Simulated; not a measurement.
# Run report: AlH3Cl (charge −1), molecular dynamics

The run: molecular dynamics of AlH3Cl, charge −1. Method and program: RKS r2SCAN/6-31G*.

The geometry comes from this level: PBE0-D4/def2-TZVPD. Figures and captions count atoms from 1; the log counts them from 0 in places.

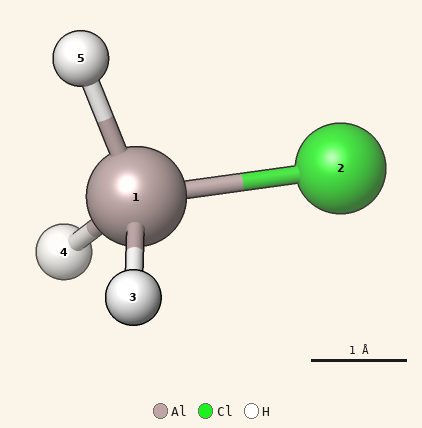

The input geometry (ball-and-stick view, seen at a tilt; atoms are numbered from 1 in the order of the input). Sticks mark near contacts. Bond lengths as drawn: Al–Cl 2.24 Å and Al–H 1.63 Å.

## The input
```yaml
crystal:
  periodic: [false, false, false]
  atoms:
    - {symbol: Al, position_ang: [-0.000993, 0.001608, -0.159642]}
    - {symbol: Cl, position_ang: [0.012840, -0.021090, 2.079998]}
    - {symbol: H, position_ang: [1.551889, 0.011589, -0.649730]}
    - {symbol: H, position_ang: [-0.786163, 1.351353, -0.621662]}
    - {symbol: H, position_ang: [-0.777573, -1.343460, -0.648954]}
basis:
  gaussian: {orbitals: "6-31G*"}
total_charge: -1
hamiltonian: {xc: {name: r2SCAN}}
md: {timestep: 2 fs, n_steps: 15, ensemble: nve, temperature: 700, initial_velocities: maxwell_boltzmann, seed: 865}
scf: {omitted_lower_state_checks: [starts]}
```

Command:
```bash
dft run in.yaml --threads 4 --pin off --events-out ev --progress --plain --max-ram 3916MiB
```

## The program's output
```
Functional definition: r2SCAN
  name "r2SCAN"
  cite "Furness, Kaplan, Ning, Perdew & Sun, J. Phys. Chem. Lett. 11, 8208 (2020) doi:10.1021/acs.jpclett.0c02405"
  cite "Furness, Kaplan, Ning, Perdew & Sun, J. Phys. Chem. Lett. 11, 9248 (2020) doi:10.1021/acs.jpclett.0c03077"
  parent r2scan
  parameter k0 = 0.174
  parameter k1 = 0.065
  parameter a1 = 4.9479
  exchange = r2scan_x(k0 = k0, k1 = k1, a1 = a1)
  correlation = r2scan_c
these checks for a lower state are left out or cut short: starts
459 factors; integrals over basis functions are off by at most 5.8e-4 eV
mean field evaluation 1: about -19167.6656 eV, gradient 1.9e1 eV
mean field evaluation 2: about -19167.9185 eV, gradient 1.8e1 eV
mean field evaluation 4: about -19168.9237 eV, gradient 3.2e-1 eV
mean field evaluation 8: about -19168.9218 eV, gradient 1.9e-3 eV
mean field -19168.92176564 eV, -704.4448817256 hartree, gradient 2.4e-5 eV, S^2 0.000000; 0 other end points of the search recorded, 0 dependent functions left out
the calculation of the forces begins
reference -19168.92177876 eV, -704.4448822074 hartree; 17, 17 occupied and 27, 27 virtual orbitals, 459 factors
md step     0: t =     0.00 fs  T =   700.0 K  F+E_penalty+E_count = -19168.92176564 eV  E_kin = 0.271446 eV  conserved = -19168.65031965 eV  (19 SCF iters)
these checks for a lower state are left out or cut short: starts, cluster_reference, orbital_swaps, neighbouring_geometries, increment
459 factors; integrals over basis functions are off by at most 6.1e-4 eV
mean field evaluation 16: about -19168.8535 eV, gradient 1.6e-5 eV
mean field -19168.85346336 eV, -704.4423716630 hartree, gradient 4.0e-6 eV, S^2 0.000000; 0 other end points of the search recorded, 0 dependent functions left out
[... from here on the field's lines of each further geometry are left out, up to the last ...]
md step     1: t =     2.00 fs  T =   540.1 K  F+E_penalty+E_count = -19168.85346336 eV  E_kin = 0.209446 eV  conserved = -19168.64401722 eV  (25 SCF iters)
md step     2: t =     4.00 fs  T =   308.4 K  F+E_penalty+E_count = -19168.75489286 eV  E_kin = 0.119586 eV  conserved = -19168.63530729 eV  (25 SCF iters)
md step     3: t =     6.00 fs  T =   265.3 K  F+E_penalty+E_count = -19168.74297874 eV  E_kin = 0.102891 eV  conserved = -19168.64008787 eV  (26 SCF iters)
md step     4: t =     8.00 fs  T =   303.3 K  F+E_penalty+E_count = -19168.76182810 eV  E_kin = 0.117603 eV  conserved = -19168.64422512 eV  (24 SCF iters)
md step     5: t =    10.00 fs  T =   259.4 K  F+E_penalty+E_count = -19168.74366846 eV  E_kin = 0.100575 eV  conserved = -19168.64309315 eV  (25 SCF iters)
md step     6: t =    12.00 fs  T =   153.7 K  F+E_penalty+E_count = -19168.69948157 eV  E_kin = 0.059619 eV  conserved = -19168.63986291 eV  (25 SCF iters)
md step     7: t =    14.00 fs  T =   124.1 K  F+E_penalty+E_count = -19168.68376514 eV  E_kin = 0.048125 eV  conserved = -19168.63563989 eV  (26 SCF iters)
md step     8: t =    16.00 fs  T =   295.0 K  F+E_penalty+E_count = -19168.75369777 eV  E_kin = 0.114395 eV  conserved = -19168.63930311 eV  (26 SCF iters)
md step     9: t =    18.00 fs  T =   533.8 K  F+E_penalty+E_count = -19168.85452141 eV  E_kin = 0.206987 eV  conserved = -19168.64753465 eV  (25 SCF iters)
md step    10: t =    20.00 fs  T =   574.0 K  F+E_penalty+E_count = -19168.87001651 eV  E_kin = 0.222590 eV  conserved = -19168.64742608 eV  (24 SCF iters)
md step    11: t =    22.00 fs  T =   420.0 K  F+E_penalty+E_count = -19168.80205972 eV  E_kin = 0.162853 eV  conserved = -19168.63920682 eV  (25 SCF iters)
md step    12: t =    24.00 fs  T =   322.9 K  F+E_penalty+E_count = -19168.76284698 eV  E_kin = 0.125205 eV  conserved = -19168.63764227 eV  (24 SCF iters)
md step    13: t =    26.00 fs  T =   350.1 K  F+E_penalty+E_count = -19168.77832485 eV  E_kin = 0.135748 eV  conserved = -19168.64257716 eV  (25 SCF iters)
md step    14: t =    28.00 fs  T =   357.0 K  F+E_penalty+E_count = -19168.78188494 eV  E_kin = 0.138431 eV  conserved = -19168.64345373 eV  (25 SCF iters)
the calculation of the forces begins
reference -19168.75236345 eV, -704.4386563097 hartree; 17, 17 occupied and 27, 27 virtual orbitals, 459 factors
these checks for a lower state are left out or cut short: starts
459 factors; integrals over basis functions are off by at most 5.7e-4 eV
mean field -19168.75235025 eV, -704.4386558246 hartree, gradient 4.7e-6 eV, S^2 0.000000; 0 other end points of the search recorded, 0 dependent functions left out
the calculation of the forces begins
reference -19168.75236345 eV, -704.4386563097 hartree; 17, 17 occupied and 27, 27 virtual orbitals, 459 factors
md step    15: t =    30.00 fs  T =   284.1 K  F+E_penalty+E_count = -19168.75235025 eV  E_kin = 0.110183 eV  conserved = -19168.64216711 eV  (10 SCF iters)
```

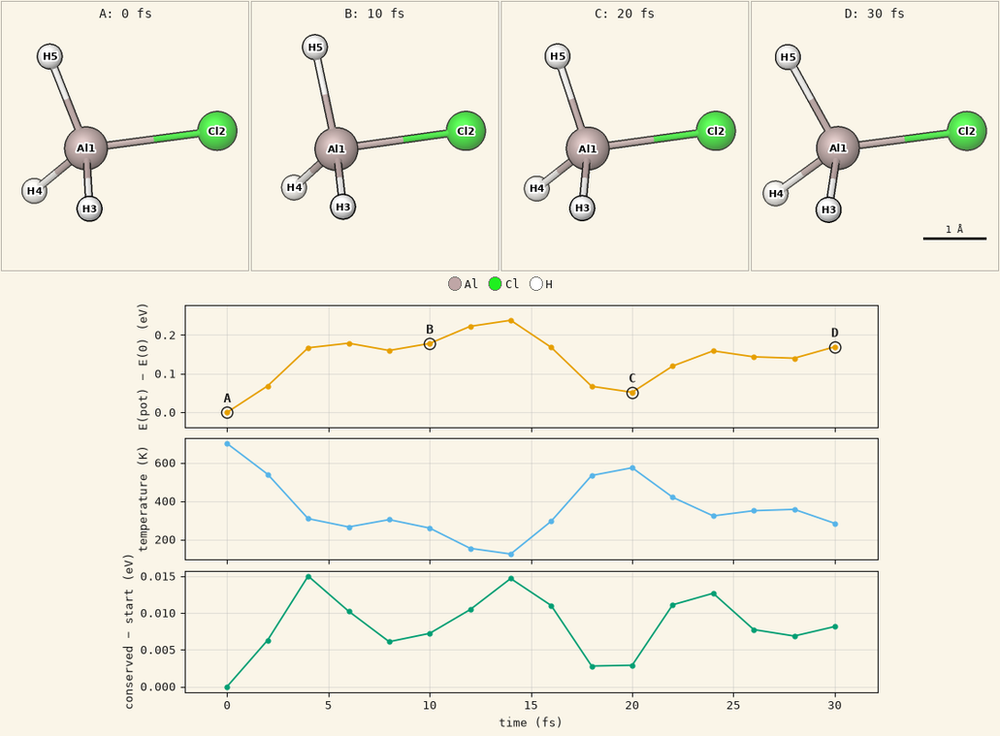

Frames of the molecular dynamics (ball-and-stick, seen at a tilt) above the curves, on which the letters mark them. The trajectory kept here has 16 frames over 30 fs. The temperature starts at 700 K, ranges from 124 to 700 K and averages 392 K over the second half. The potential energy ends 0.169 eV above its first value. The conserved quantity stays within 0.015 eV. After an unweighted best fit of the last frame on the first, the root-mean-square displacement is 0.10 Å.

```
Total energy: -19168.75236345 eV, -704.4386563097 hartree
Atom 0 at    -0.000645    -0.001026    -0.128323 Å, force    -0.453874    -0.208084    -1.707391 eV/Å
Atom 1 at     0.013543    -0.019784     2.071318 Å, force    -0.008337    -0.025621     0.217800 eV/Å
Atom 2 at     1.481128     0.060248    -0.809613 Å, force     0.238632    -0.118335     0.353121 eV/Å
Atom 3 at    -0.735132     1.336496    -0.794013 Å, force    -0.064374    -0.110757     0.476974 eV/Å
Atom 4 at    -0.791879    -1.352690    -0.849792 Å, force     0.287953     0.462797     0.659495 eV/Å
Dipole moment:     0.030098    -0.003928     0.717488 e Å
Checks for a lower state left out: starts
```

## Trajectory as extended XYZ (Å, eV, eV/Å), 16 frames, from step=0 to step=15
```
5
Properties=species:S:1:pos:R:3:forces:R:3 step=0 time_fs=0.0 energy=-19168.92177 temperature=700.0
Al   -0.0010    0.0016   -0.1596    0.0001   0.0001   0.0069
Cl    0.0128   -0.0211    2.0800    0.0008  -0.0012   0.1187
H     1.5519    0.0116   -0.6497    0.0611   0.0005  -0.0421
H    -0.7862    1.3514   -0.6217   -0.0312   0.0534  -0.0411
H    -0.7776   -1.3435   -0.6490   -0.0309  -0.0529  -0.0423
5
Properties=species:S:1:pos:R:3:forces:R:3 step=1 time_fs=2.0 energy=-19168.85346 temperature=540.1
Al   -0.0023    0.0016   -0.1596    0.9668   0.5242   0.3334
Cl    0.0118   -0.0215    2.0753    0.0439   0.0181   0.2627
H     1.6132   -0.0080   -0.6436   -0.5018   0.0500   0.0343
H    -0.8029    1.3431   -0.5571   -0.0578   0.2040  -0.2138
H    -0.7522   -1.3034   -0.5555   -0.4511  -0.7964  -0.4166
5
Properties=species:S:1:pos:R:3:forces:R:3 step=2 time_fs=4.0 energy=-19168.75489 temperature=308.4
Al   -0.0021    0.0024   -0.1591    1.4305   0.7964   0.5115
Cl    0.0108   -0.0218    2.0709    0.0898   0.0404   0.3977
H     1.6554   -0.0257   -0.6362   -0.8227   0.0938   0.0459
H    -0.8219    1.3427   -0.5008   -0.0369   0.2386  -0.3377
H    -0.7441   -1.2938   -0.4781   -0.6607  -1.1693  -0.6175
5
Properties=species:S:1:pos:R:3:forces:R:3 step=3 time_fs=6.0 energy=-19168.74298 temperature=265.3
Al    0.0000    0.0043   -0.1579    1.1505   0.4240   0.4879
Cl    0.0099   -0.0221    2.0669    0.1318   0.0612   0.5063
H     1.6660   -0.0398   -0.6270   -0.9001   0.1253   0.0087
H    -0.8422    1.3514   -0.4573    0.0438   0.1357  -0.4059
H    -0.7614   -1.3290   -0.4243   -0.4260  -0.7462  -0.5970
5
Properties=species:S:1:pos:R:3:forces:R:3 step=4 time_fs=8.0 energy=-19168.76183 temperature=303.3
Al    0.0039    0.0068   -0.1559    0.4099  -0.2063   0.4237
Cl    0.0092   -0.0223    2.0635    0.1641   0.0755   0.5821
H     1.6422   -0.0491   -0.6174   -0.7270   0.1402  -0.0726
H    -0.8609    1.3653   -0.4295    0.1517  -0.0380  -0.4302
H    -0.7949   -1.3927   -0.3933    0.0013   0.0287  -0.5029
5
Properties=species:S:1:pos:R:3:forces:R:3 step=5 time_fs=10.0 energy=-19168.74367 temperature=259.4
Al    0.0083    0.0090   -0.1534   -0.4745  -0.6417   0.4203
Cl    0.0086   -0.0225    2.0607    0.1853   0.0824   0.6329
H     1.5905   -0.0530   -0.6107   -0.2713   0.1332  -0.2079
H    -0.8738    1.3777   -0.4180    0.2375  -0.1906  -0.4234
H    -0.8284   -1.4554   -0.3816    0.3231   0.6168  -0.4218
5
Properties=species:S:1:pos:R:3:forces:R:3 step=6 time_fs=12.0 energy=-19168.69948 temperature=153.7
Al    0.0120    0.0103   -0.1502   -1.3542  -0.8302   0.4680
Cl    0.0083   -0.0225    2.0586    0.1977   0.0842   0.6687
H     1.5285   -0.0518   -0.6119    0.4115   0.1059  -0.3897
H    -0.8776    1.3829   -0.4228    0.2674  -0.2619  -0.3930
H    -0.8495   -1.4944   -0.3861    0.4776   0.9020  -0.3541
5
Properties=species:S:1:pos:R:3:forces:R:3 step=7 time_fs=14.0 energy=-19168.68377 temperature=124.1
Al    0.0138    0.0104   -0.1464   -1.9024  -0.8651   0.4633
Cl    0.0081   -0.0225    2.0573    0.2036   0.0835   0.6929
H     1.4822   -0.0466   -0.6280    0.9716   0.0776  -0.5224
H    -0.8711    1.3780   -0.4427    0.2321  -0.2325  -0.3439
H    -0.8523   -1.4989   -0.4041    0.4950   0.9365  -0.2899
5
Properties=species:S:1:pos:R:3:forces:R:3 step=8 time_fs=16.0 energy=-19168.75370 temperature=295.0
Al    0.0128    0.0093   -0.1419   -1.6703  -0.7801   0.2543
Cl    0.0082   -0.0224    2.0567    0.2025   0.0811   0.7029
H     1.4731   -0.0384   -0.6642    0.9349   0.0701  -0.4413
H    -0.8558    1.3642   -0.4757    0.1442  -0.1153  -0.2816
H    -0.8362   -1.4675   -0.4332    0.3887   0.7442  -0.2343
5
Properties=species:S:1:pos:R:3:forces:R:3 step=9 time_fs=18.0 energy=-19168.85452 temperature=533.8
Al    0.0095    0.0071   -0.1371   -0.7462  -0.4881  -0.1336
Cl    0.0085   -0.0222    2.0568    0.1919   0.0753   0.6939
H     1.4998   -0.0275   -0.7172    0.3754   0.0718  -0.1390
H    -0.8349    1.3460   -0.5195    0.0361   0.0463  -0.2082
H    -0.8052   -1.4077   -0.4713    0.1428   0.2946  -0.2132
5
Properties=species:S:1:pos:R:3:forces:R:3 step=10 time_fs=20.0 energy=-19168.87002 temperature=574.0
Al    0.0051    0.0041   -0.1325    0.3207   0.0820  -0.4919
Cl    0.0090   -0.0219    2.0577    0.1699   0.0638   0.6595
H     1.5409   -0.0139   -0.7755   -0.2135   0.0587   0.2084
H    -0.8127    1.3296   -0.5712   -0.0489   0.1822  -0.1171
H    -0.7687   -1.3366   -0.5175   -0.2282  -0.3867  -0.2589
5
Properties=species:S:1:pos:R:3:forces:R:3 step=11 time_fs=22.0 energy=-19168.80206 temperature=420.0
Al    0.0012    0.0013   -0.1285    1.0624   0.6847  -0.7486
Cl    0.0097   -0.0215    2.0593    0.1380   0.0461   0.5956
H     1.5738    0.0020   -0.8259   -0.5697   0.0276   0.4723
H    -0.7923    1.3201   -0.6275   -0.0807   0.2260   0.0043
H    -0.7409   -1.2802   -0.5737   -0.5501  -0.9844  -0.3235
5
Properties=species:S:1:pos:R:3:forces:R:3 step=12 time_fs=24.0 energy=-19168.76285 temperature=322.9
Al   -0.0012   -0.0005   -0.1256    1.1991   0.8251  -1.0643
Cl    0.0105   -0.0211    2.0616    0.1008   0.0250   0.5075
H     1.5848    0.0190   -0.8582   -0.6884  -0.0134   0.6261
H    -0.7750    1.3193   -0.6836   -0.0659   0.1634   0.1553
H    -0.7343   -1.2616   -0.6422   -0.5457  -1.0001  -0.2246
5
Properties=species:S:1:pos:R:3:forces:R:3 step=13 time_fs=26.0 energy=-19168.77832 temperature=350.1
Al   -0.0019   -0.0012   -0.1243    0.8200   0.4806  -1.4787
Cl    0.0115   -0.0207    2.0644    0.0629   0.0049   0.4081
H     1.5696    0.0354   -0.8665   -0.6040  -0.0569   0.6686
H    -0.7603    1.3248   -0.7337   -0.0397   0.0429   0.3091
H    -0.7485   -1.2812   -0.7194   -0.2392  -0.4716   0.0929
5
Properties=species:S:1:pos:R:3:forces:R:3 step=14 time_fs=28.0 energy=-19168.78189 temperature=357.0
Al   -0.0014   -0.0011   -0.1250    0.2258   0.0680  -1.7557
Cl    0.0125   -0.0202    2.0677    0.0266  -0.0119   0.3094
H     1.5312    0.0496   -0.8492   -0.3044  -0.0954   0.5831
H    -0.7470    1.3319   -0.7720   -0.0354  -0.0646   0.4260
H    -0.7719   -1.3190   -0.7929    0.0874   0.1040   0.4372
5
Properties=species:S:1:pos:R:3:forces:R:3 step=15 time_fs=30.0 energy=-19168.75235 temperature=284.1
Al   -0.0006   -0.0010   -0.1283   -0.4539  -0.2081  -1.7074
Cl    0.0135   -0.0198    2.0713   -0.0083  -0.0256   0.2178
H     1.4811    0.0602   -0.8096    0.2386  -0.1183   0.3531
H    -0.7351    1.3365   -0.7940   -0.0644  -0.1108   0.4770
H    -0.7919   -1.3527   -0.8498    0.2880   0.4628   0.6595
```

## Summary

| quantity | value |
| --- | --- |
| outcome | finished |
| mean temperature over the second half | 392 K |
| trajectory | 15 steps, 30 fs |
| ensemble | nve |
| temperature in the input | 700 K |
| time step | 2 fs |
| potential energy (last step) | −19168.7524 eV |
| SCF solution under orbital rotations (last step) | stable |
| largest force (length of the vector) (last step) | 1.779 eV/Å |
| hardware | 4 threads of Arm Neoverse V2, 23 GiB of memory available, shared host |
| wall time | 10 s (CPU time 34 s) |
| peak memory | 0.28 GiB |

## Remarks

So short a trajectory is not equilibrated.
